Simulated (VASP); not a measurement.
# Electron bands of NiI₂, by element

NiI₂ (space group R3̄m, No. 166); a = 3.903 Å and c = 19.670 Å. A PBEsol calculation with spin–orbit coupling by VASP (7 × 7 × 7 k-points). The size of the dots shows how much of each state lies on each element, as shares of the weight projected on atoms.

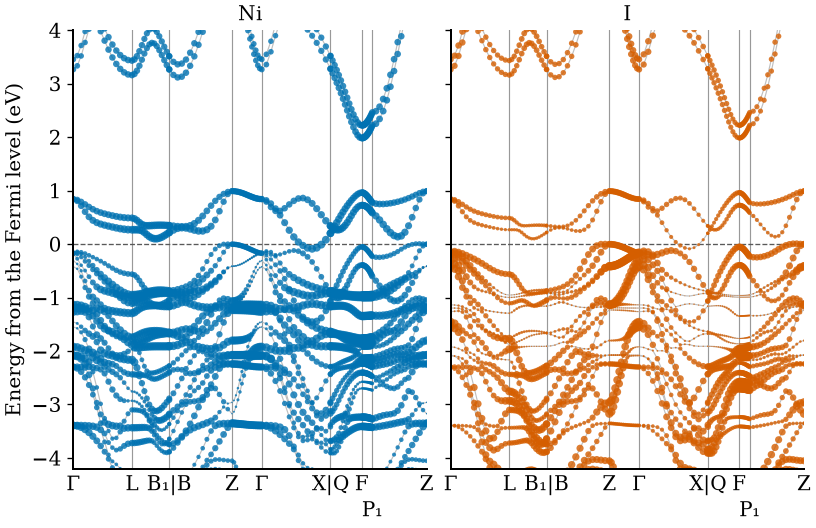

Within 0.3 eV of the Fermi level the states on these lines have 54 % of their weight on I and 46 % on Ni.

Measured cost: 45 min on 4 MPI ranks of AMD EPYC 7R43 (Zen 3), shared host (VASP, SCF and bands, PBEsol, spin-orbit, NiI2, 3 atoms, k-mesh 7×7×7, cutoff 400 eV).
